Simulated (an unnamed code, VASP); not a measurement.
## Ni (Nickel): VASP beside the unnamed code

Wanted: the spread between two codes on one cell, functional and k mesh. The cell comes out of the VASP series on this material, whose earlier steps may have relaxed, scaled or displaced it; both programs get it as it stands.

Calculated with the unnamed code; plane waves, with VASP 6.6.1 beside it; zone-centre phonons at LDA.

## Step 1: Starting point

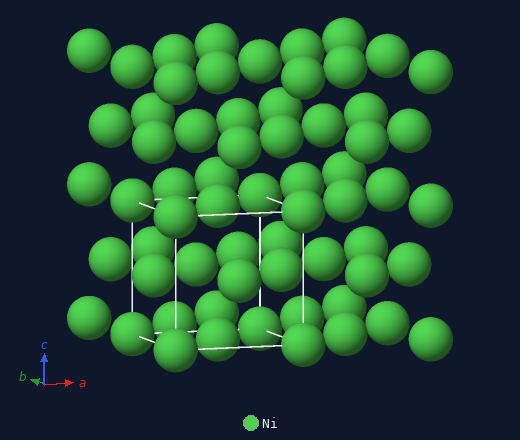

The starting structure, seen slightly off an axis (nickel green). 2×2×2 cells are drawn. This picture shows the conventional cell, with its axes. Some periodic images of atoms are drawn too.

## Step 2: unnamed code: zone-centre phonons, LDA

The unnamed code runs on its default PAW (the set named soft_2) files.

Second derivatives magnify differences that forces hide, and they need a tight electronic threshold.

Contents of input.yaml:

```yaml
crystal:
  lattice:
    - [0.0, 1.7094510755, 1.7094510755]
    - [1.7094510755, 0.0, 1.7094510755]
    - [1.7094510755, 1.7094510755, 0.0]
  atoms:
    - { symbol: Ni, position: [0.0, 0.0, 0.0], spin: 0.571 }
hamiltonian:
  xc: lda
  pseudopotentials: { kind: paw }
magnetization:
  spin_polarized: true
kpoints:
  mp_grid: { grid: [19, 19, 19] }
scf:
  occupations: { method: methfessel_paxton, width: 0.2 }
phonons:
  method: dfpt
  qpoints: [[0, 0, 0]]
```

Run with:

```bash
$ dft run input.yaml --threads 4 --pin off --max-ram 9216MiB --backend cpu --events-out ev --progress --plain --runs-dir out
```

Numbers of over 12 decimals in the logs are rounded to 6 here.

Output:

```text
Engine: dft, aarch64-unknown-linux-gnu
Pseudopotentials: kind: paw
Pseudopotential: Ni, paw, valence charge 18, recommended cutoff 420 eV (normal), Ni.paw
Functional definition: SPW92
  exchange = slater_x
  correlation = pw_c
Crystal: 1 atoms, lattice volume = 9.991 Å³
Basis set: ecut = 420 eV, 181 PW (Γ), exchange–correlation on 36×36×36 points (8 copies of the dense FFT grid, shifted against one another)
Bands: 14, of which v1, the nominal top of the filled ones, is band 9 counted from 1 (8 counted from 0)
Symmetry: 48 space group operations
Space group: Fm-3m (ITA 225), of the structure as read, at distance tolerance 2.2e-5 Å
Magnetic group: BNS 225.116 (UNI 1618), of the structure as read, at distance tolerance 2.2e-5 Å
k-points: 220 of 6859
Non-local potential: Ni, projectors of the file, l = 0: 3, l = 1: 2, l = 2: 3, l = 3: 1
PAW form: soft (Blöchl's): semilocal exchange-correlation on the pseudo side does not see the compensation charge
PAW frozen core: Ni, regenerated for the run's functional, and the local potential with it (the file was generated under x = pbe(κ = 0.804, μ = 0.219515), c = pbe(β = 0.066725))
PAW one-centre angular grid: Ni, 590 points (default); XC on 64 Gauss nodes
Initial density: superposition of atomic densities (chi_scale 0.1, normalization cell)
Starting moments: Σ|m| = 0.571 μB on 1 of 1 site
Initial wavefunctions: pseudopotential atomic-orbital guess
Functional: x = slater, c = lda
SCF 1 converged in 12 iterations: F = -5773.377314 eV  dr2 = 2.40e-10
  greatest PAW one-centre occupation: 1.002 electrons in one spin orbital (limit 2), on the Ni atom at site 0 (counted from 0), in its partial waves of l = 1
k-points: 550 of 6859 (irreducible under 8 space group operations, time reversal used)
Initial density: read from a saved state, or passed on in memory by an earlier SCF of this step, an earlier step, the calling program or the single point that the run made first
Stability of the state it starts from, as read at its close in the collinear treatment: not read, because cold or Methfessel-Paxton smearing, or corrected tetrahedra, fill the levels in a way that the test cannot read (fill_not_monotonic); its run was given moments
Starting moments: Σ|m| = 0.571 μB on 1 of 1 site; this step starts from the density that it was given
iter 1 solved again at ethr=9.57e-8 eV; its pass at ethr=3.10e-3 eV (dr2=1.72e-5 eV) is discarded
SCF iter   1: F=—  HF=-5773.377314 eV  |F-HF|=—  |Δ(HF+E_count)|=         —  Δρ=3.28e-6 (↑1.54e-6 ↓3.28e-6)  dr2=2.36e-10  dr2_m=5.14e-10  M=0.564 μB ∫|m|=0.624 μB  β_m=0.30  ethr=9.57e-8  ⟨swp⟩=2.8  Hψ=116472  notcnv=0
eigensolver tolerance schedule: the retry pair's looser diagonalisation over-reported the residual by 73054.80 of it (diagonalisation noise at an unbounded share of the residual, at the tolerance the schedule requests for it); recorded, not acted on — ethr = c·dr2/N_el stays at c = 1.0e-1
preconditioner: auto → none  [metal: Δε(μ)=0.008 eV  Ē_g=17.775 eV  σ=0.200 eV  W_gap=0.04  n_scr=0 (ndim 8)  ℏωp=37.1 eV  f_vac=0.000  D(μ)=1.80/eV (n_scr^D=26)]
SCF iter   2: F=—  HF=-5773.377314 eV  |F-HF|=—  |Δ(HF+E_count)|=   2.28e-7  S|Δr|=    0.00e0  Δρ=2.55e-6 (↑2.55e-6 ↓7.47e-7)  dr2=1.85e-10  dr2_m=2.41e-10  M=0.564 μB ∫|m|=0.624 μB  β_m=0.39  ethr=1.31e-12  ⟨swp⟩=3.3  Hψ=33400  notcnv=0
SCF iter   3: F=—  HF=-5773.377314 eV  |F-HF|=—  |Δ(HF+E_count)|=  2.73e-12  S|Δr|=    0.00e0  Δρ=1.35e-6 (↑1.35e-6 ↓1.34e-6)  dr2=5.26e-13  dr2_m=1.66e-10  M=0.564 μB ∫|m|=0.624 μB  β_m=0.65  ethr=1.00e-12  ⟨swp⟩=4.3  Hψ=67530  notcnv=0
SCF iter   4: F=—  HF=-5773.377314 eV  |F-HF|=—  |Δ(HF+E_count)|=  2.55e-11  S|Δr|=    0.00e0  Δρ=4.90e-7 (↑1.52e-7 ↓4.90e-7)  dr2=1.59e-11  dr2_m=6.69e-12  M=0.564 μB ∫|m|=0.624 μB  β_m=0.83  ethr=1.00e-12  ⟨swp⟩=5.0  Hψ=58729  notcnv=0
SCF iter   5: F=—  HF=-5773.377314 eV  |F-HF|=—  |Δ(HF+E_count)|=  8.19e-12  S|Δr|=    0.00e0  Δρ=6.69e-7 (↑3.09e-7 ↓6.69e-7)  dr2=4.71e-11  dr2_m=3.22e-12  M=0.564 μB ∫|m|=0.624 μB  β_m=0.77  ethr=1.00e-12  ⟨swp⟩=1.2  Hψ=16216  notcnv=0
SCF iter   6: F=-5773.377314 eV  HF=-5773.377314 eV  |F-HF|=0.00e0  |Δ(HF+E_count)|=  1.18e-11  S|Δr|=    0.00e0  Δρ=1.60e-8 (↑1.60e-8 ↓1.55e-8)  dr2=5.05e-15  dr2_m=1.89e-14  M=0.564 μB ∫|m|=0.624 μB  ethr=1.00e-12  ⟨swp⟩=4.0  Hψ=64799  notcnv=0
SCF 2 converged in 6 iterations: F = -5773.377314 eV  dr2 = 5.05e-15
this state was not tested for a lower state beside it, because cold or Methfessel-Paxton smearing, or corrected tetrahedra, fill the levels in a way that the test cannot read (fill_not_monotonic; see scf.lower_state_search)
DFPT response loops at Γ: preconditioner auto → Kerker (q_TF=auto, 3.010 Å⁻¹) (partly filled bands, converged f_vac=0.000); β = 1.00, the filter's whole step (`scf.mixing.beta` (0.30) is not read by the response loops under this deck's `scf.mixing.preconditioner`; to damp them name `kerker` or `kerker_dos`, under which they read `scf.mixing.beta`, and type it under 1.00, their step now; both keys bind the ground state too); Broyden in place of MSR1
SCF converged after 6 iterations
Magnetization: 0.5644 μB (9.2822 up, 8.7178 down)
Absolute magnetization: 0.6249 μB (∫|ρ↑−ρ↓|, with the PAW one-centre terms)
Spin contamination: 0.0035 ħ² per cell (⟨S²⟩ above its minimum at these occupations)
Per-site moments (μB) at R_I (Å): [(0.590865, 0.997231)]
Free energy (F): -5773.377314 eV
Harris-Foulkes:  -5773.377314 eV  (|F-HF|=0.00e0)
Internal energy: -5773.375148 eV  (E = F + TS)
E sigma→0 (E₀):  -5773.376773 eV
Entropy (-TS):   -0.002166 eV (-2.166 meV/atom)
Fermi energy:    19.739611 eV
--- Per-component energies (eV) ---
  E_band       = -255.189235
  E_kinetic    = 284.648331
  E_local      = -3297.436729  (includes V_loc(G=0)·N_el)
  E_nonlocal   = 637.830447
  E_hartree    = 1377.107994
  E_xc         = -85.486343
  E_vxc        = -110.681334  (∫ρ·V_xc dr)
  E_paw        = -1562.187885  (= ΣΔE_a)
  E_vpaw       = -523.766615  (= ΣTr[D̂ρ^β])
  E_aug_tail   = 0.000680  (compensation charges beyond the density's cutoff)
  E_ewald      = -3128.285764
  E_core_change = 0.434120  (= ΣΔE_core)
  E_smearing   = -0.002166  (= −TS)
  E_closure    = -0.000000  (closes the sum)
  Σ components = -5773.377314   (vs F -5773.377314, Δ=0.00e0)
--- Band table (eV; the first three rows and the last of 1100) ---
  k-point 0 ↑: bands = [... 5 lower, 17.1318, 17.1318, 17.1318, 18.4510, 18.4510, 43.9935, 48.5143, 48.5143, ... 1 higher]
  k-point 1 ↑: bands = [... 5 lower, 17.0985, 17.1601, 17.1601, 18.4385, 18.4385, 43.7122, 46.9755, 48.2391, ... 1 higher]
  k-point 2 ↑: bands = [... 5 lower, 17.0071, 17.2353, 17.2353, 18.4105, 18.4105, 42.2830, 45.5240, 47.6906, ... 1 higher]
  k-point 549 ↓: bands = [... 5 lower, 16.7237, 17.0164, 18.9043, 20.1022, 27.7929, 28.0792, 30.7845, 32.1429, ... 1 higher]
--- Phonons (Γ-DFPT): 1 representative perturbation + reference, on 550 of 6859 k-points (Σ response iterations 3) ---
  k mesh reduced under 8 symmetry operations, with k and −k counted as one. Each operation leaves every solved perturbation unchanged. A smaller set is not used because it would not reduce the number of displacements times k-points to solve
  ASR residual: 9.524e-6 → 0.000e0 eV/Å²; symmetrization residual: 1.355e-20 eV/Å²
  ASR residual per site (eV/Å²): 9.52e-6
  Γ frequencies (cm⁻¹): 0.00 0.00 0.00
  non-analytic LO–TO correction: not included (Born effective charges unavailable; polar crystals: no LO–TO splitting at Γ)
--- Phonons (arbitrary-q DFPT): 1 explicit q-point ---
  q = [0, 0, 0] (of the zone-centre solve; hermiticity 1.20e-15, symmetrization 1.46e-15): -0.00 0.00 0.00
  sum rule: each row above includes the acoustic sum rule's correction from the zone centre's row sums; it moved no ω² by more than (0.21 cm⁻¹)²
```

Run time: 21 s. Hardware: 4 threads of Arm Neoverse N1, shared host; peak memory 0.64 GiB.

## Step 3: VASP: zone-centre phonons, LDA

The same cell, functional (in two slightly different forms), mesh and smearing now go to VASP, with its own data sets and cutoff.

Lines of VASP's logs that name or quote its potential files are left out.

Contents of INCAR:

```
SYSTEM = Ni
PREC = Accurate
ENCUT = 400
EDIFF = 1E-08
NELM = 100
ISMEAR = 1
SIGMA = 0.2
LREAL = .FALSE.
ALGO = Normal
GGA = CA
NBANDS = 12
ISPIN = 2
MAGMOM = 0.571
LASPH = .TRUE.
LMAXMIX = 4
LORBIT = 11
LWAVE = .FALSE.
LCHARG = .FALSE.
KPAR = 4
IBRION = 8
ISIF = 2
```

Contents of POSCAR:

```
Ni
1.0
    0.0000000000      1.7094510755      1.7094510755
    1.7094510755      0.0000000000      1.7094510755
    1.7094510755      1.7094510755      0.0000000000
Ni
1
Direct
    0.0000000000      0.0000000000      0.0000000000
```

Contents of KPOINTS:

```
Automatic mesh
0
Gamma
19 19 19
0 0 0
```

The projector-augmented-wave data sets are Ni (LDA family, release 64).

Run with:

```bash
$ mpirun -np 4 vasp_std
```

Output:

```text
[banner, memory and clock lines left out]
running    4 mpi-ranks, on    1 nodes
 distrk:  each k-point on    1 cores,    4 groups
 distr:  one band on    1 cores,    1 groups

 POSCAR found type information on POSCAR Ni
 POSCAR found :  1 types and       1 ions
 LDA part: xc-table for (Slater(with rela. corr.)+CA(PZ))
 , standard interpolation
 POSCAR, INCAR and KPOINTS ok, starting setup
 FFT: planning ... GRIDC
 FFT: planning ... GRID_SOFT
 FFT: planning ... GRID
 WAVECAR not read
 entering main loop
       N       E                     dE             d eps       ncg     rms          rms(c)
DAV:   1     0.247794183646E+02    0.24779E+02   -0.38045E+03 11300   0.894E+02
DAV:   2    -0.682371599120E+01   -0.31603E+02   -0.29758E+02 11368   0.155E+02
DAV:   3    -0.768583569381E+01   -0.86212E+00   -0.85554E+00 12048   0.286E+01
DAV:   4    -0.769221667457E+01   -0.63810E-02   -0.63797E-02 12348   0.215E+00
DAV:   5    -0.769233359508E+01   -0.11692E-03   -0.11692E-03 12484   0.271E-01    0.110E+01
DAV:   6    -0.689495039340E+01    0.79738E+00   -0.13921E+01 13652   0.508E+01    0.557E+00
DAV:   7    -0.660599347773E+01    0.28896E+00   -0.21700E+00 13400   0.189E+01    0.216E+00
DAV:   8    -0.658423271462E+01    0.21761E-01   -0.24266E-02 15164   0.132E+00    0.916E-01
DAV:   9    -0.658187681827E+01    0.23559E-02   -0.11986E-03 16024   0.244E-01    0.270E-01
DAV:  10    -0.658126000599E+01    0.61681E-03   -0.45867E-04 15828   0.136E-01    0.304E-02
DAV:  11    -0.658124392976E+01    0.16076E-04   -0.15908E-05 13692   0.364E-02    0.259E-02
DAV:  12    -0.658124574370E+01   -0.18139E-05   -0.29708E-06 14272   0.139E-02    0.611E-03
DAV:  13    -0.658124576083E+01   -0.17136E-07   -0.54814E-07 13644   0.648E-03    0.166E-03
DAV:  14    -0.658124572525E+01    0.35581E-07   -0.68300E-09  7740   0.785E-04    0.901E-04
DAV:  15    -0.658124573121E+01   -0.59604E-08   -0.73365E-09  6220   0.838E-04
   1 F= -.65812457E+01 E0= -.65808003E+01  d E =-.133631E-02  mag=     0.5484
 Linear response reoptimize wavefunctions to high precision
DAV:   1    -0.658124573387E+01   -0.26519E-08   -0.22178E-10  8196   0.182E-04
DAV:   2    -0.658124573387E+01   -0.31832E-11   -0.25269E-11  5904   0.518E-05
 Linear response DOF=           1
 Linear response progress:
  Degree of freedom:   1/  1
       N       E                     dE             d eps       ncg     rms          rms(c)
RMM:   1    -0.173832855852E+00   -0.17383E+00   -0.89276E-02 34360   0.278E+00
RMM:   2    -0.174412090027E+00   -0.57923E-03   -0.15653E-03 45127   0.417E-01    0.266E-01
RMM:   3    -0.173705179086E+00    0.70691E-03   -0.35832E-04 48195   0.137E-01    0.136E-01
RMM:   4    -0.173464442909E+00    0.24074E-03   -0.13278E-04 51251   0.856E-02    0.945E-02
RMM:   5    -0.173365240402E+00    0.99203E-04   -0.87398E-05 49812   0.729E-02    0.120E-02
RMM:   6    -0.173368511058E+00   -0.32707E-05   -0.28393E-06 53582   0.156E-02    0.526E-03
RMM:   7    -0.173362559762E+00    0.59513E-05   -0.10635E-07 52728   0.264E-03    0.179E-03
RMM:   8    -0.173359335214E+00    0.32245E-05   -0.23870E-08 53974   0.123E-03    0.405E-04
RMM:   9    -0.173357552689E+00    0.17825E-05   -0.38811E-09 56379   0.437E-04    0.144E-04
RMM:  10    -0.173356602660E+00    0.95003E-06   -0.79753E-10 55654   0.134E-04    0.538E-05
RMM:  11    -0.173356041770E+00    0.56089E-06   -0.60721E-10 55760   0.694E-05    0.824E-06
RMM:  12    -0.173356023887E+00    0.17883E-07   -0.58167E-10 57043   0.335E-05    0.427E-06
RMM:  13    -0.173356044308E+00   -0.20421E-07   -0.69011E-10 54874   0.249E-05    0.132E-06
RMM:  14    -0.173356049750E+00   -0.54416E-08   -0.68806E-10 50576   0.225E-05    0.220E-07
 first order change of Fermi-energy  -0.53371E-03
 force on displaced ion       1 direction 1 :  -0.008   0.000   0.000
 Linear response finished
```

From OUTCAR (step 3):

```text
ion  position               nearest neighbor table
   1  0.000  0.000  0.000-

  LATTYP: Found a face centered cubic cell.
 ALAT       =     3.4189021510

 Subroutine GETGRP returns: Found 48 space group operations
 (whereof 48 operations were pure point group operations)

The static configuration has the point symmetry O_h .

 Found    220 irreducible k-points:

   k-points           NKPTS =    220   k-points in BZ     NKDIM =    220   number of bands    NBANDS=     12

   dimension x,y,z NGX =    16 NGY =   16 NGZ =   16
   dimension x,y,z NGXF=    32 NGYF=   32 NGZF=   32

   ENCUT  =  400.0 eV  29.40 Ry    5.42 a.u.   3.94  3.94  3.94*2*pi/ulx,y,z

   NELECT =      10.0000    total number of electrons

 k-points in reciprocal lattice and weights: Automatic mesh
   0.00000000  0.00000000  0.00000000       0.000
   0.05263158  0.00000000  0.00000000       0.001
   0.10526316  0.00000000  0.00000000       0.001
   0.15789474  0.00000000  0.00000000       0.001
   0.21052632  0.00000000  0.00000000       0.001
   0.26315789  0.00000000  0.00000000       0.001
   0.31578947  0.00000000  0.00000000       0.001
   0.36842105  0.00000000  0.00000000       0.001
   0.42105263  0.00000000  0.00000000       0.001
[...]
-0.31578947  0.47368421  0.21052632       0.003
  -0.26315789  0.47368421  0.21052632       0.003

 average (electrostatic) potential at core
       1 -80.9137

  Total        0.0023253      0.0023253      0.0023253      0.0000000     -0.0000000     -0.0000000
  in kB        0.3728946      0.3728946      0.3728946      0.0000000     -0.0000000     -0.0000000
  external PRESSURE =       0.3728946 kB  Pullay stress =       0.0000000 kB

  energy-cutoff  :      400.00
  volume of cell :        9.99
      direct lattice vectors                 reciprocal lattice vectors
     0.000000000  1.709451076  1.709451076    -0.292491553  0.292491553  0.292491553
     1.709451076  0.000000000  1.709451076     0.292491553 -0.292491553  0.292491553
     1.709451076  1.709451076  0.000000000     0.292491553  0.292491553 -0.292491553

 POSITION                                       TOTAL-FORCE (eV/Angst)
 -----------------------------------------------------------------------------------
      0.00000      0.00000      0.00000         0.000000      0.000000      0.000000
 -----------------------------------------------------------------------------------
    total drift:                                0.000000      0.000000     -0.000000

 Eigenvectors and eigenvalues of the dynamical matrix
 ----------------------------------------------------

   1 f  =    0.181511 THz     1.140465 2PiTHz    6.054542 cm-1     0.750667 meV
             X         Y         Z           dx          dy          dz
      0.000000  0.000000  0.000000     1.000000    0.000000    0.000000

   2 f  =    0.181511 THz     1.140465 2PiTHz    6.054542 cm-1     0.750667 meV
             X         Y         Z           dx          dy          dz
      0.000000  0.000000  0.000000     0.000000    1.000000    0.000000

   3 f  =    0.181511 THz     1.140465 2PiTHz    6.054542 cm-1     0.750667 meV
             X         Y         Z           dx          dy          dz
      0.000000  0.000000  0.000000     0.000000    0.000000    1.000000

 ELASTIC MODULI CONTR FROM IONIC RELAXATION (kBar)
 Direction    XX          YY          ZZ          XY          YZ          ZX
 --------------------------------------------------------------------------------
 XX           0.0000      0.0000      0.0000      0.0000      0.0000      0.0000
 YY           0.0000      0.0000      0.0000      0.0000      0.0000      0.0000
 ZZ           0.0000      0.0000      0.0000      0.0000      0.0000      0.0000
 XY           0.0000      0.0000      0.0000      0.0000      0.0000      0.0000
 YZ           0.0000      0.0000      0.0000      0.0000      0.0000      0.0000
 ZX           0.0000      0.0000      0.0000      0.0000      0.0000      0.0000
 --------------------------------------------------------------------------------

 magnetization (x)
# of ion       s       p       d       tot
------------------------------------------
    1       -0.006  -0.019   0.574   0.549
```

## Step 4: Comparison

Known differences besides the PAW data sets themselves: the two LDA forms differ slightly; the data sets hold 18 valence electrons in the unnamed code (default PAW (the set named soft_2) files) and 10 in VASP; the cutoff is 420 eV in the unnamed code and 400 eV in VASP; the unnamed code makes its cores anew for this functional, VASP keeps those of its LDA data sets; site moments are counted in spheres of each program's own size. Total energies have different zeros and are not compared.

Compared:

| quantity | unnamed code | VASP | difference |
| --- | --- | --- | --- |
| total moment (μB) | 0.56 | 0.55 | +0.02 |
| moment on Ni1 (μB) | 0.59 | 0.55 | +0.04 |

## Step 5: What moves the difference

An all-electron run, which needs no data sets, serves as referee.

| run | difference in moment on Ni1 (μB) |
| --- | --- |
| as above | 0.042 |
| unnamed code's all-electron LAPW method | 0.036 |

The further unnamed-code run took 94 s on 4 threads of Arm Neoverse N1, shared host.

## Step 6: Summary of results

| Property | Result |
| --- | --- |
| difference in moment on Ni1 (zone-centre phonons, LDA) | 0.042 μB |

What this shows: The difference in moment on Ni1 is 0.042 μB (zone-centre phonons, LDA). For zone-centre phonons, LDA: no further run halves the difference in moment on Ni1; only the unnamed code's side was varied. The all-electron run, which needs no data set, lies 0.036 μB from VASP and 0.0060 μB from the unnamed code's PAW result, so it sides with the unnamed code. How closely two codes agree says nothing of how well the functional describes the real material.

[Lines on the potential files, build, host, timing and source positions are cut from VASP's logs without a mark.]

[Logs are printed without paths, hosts, clocks, repeated set-up lines and the standing remarks that a program may print on its own settings, such as how far it seeks lower states.]

[Hosts, paths, dates, database ids (printed as entryN), source tags and the programs' standing remarks are cut or masked in the printed files.]
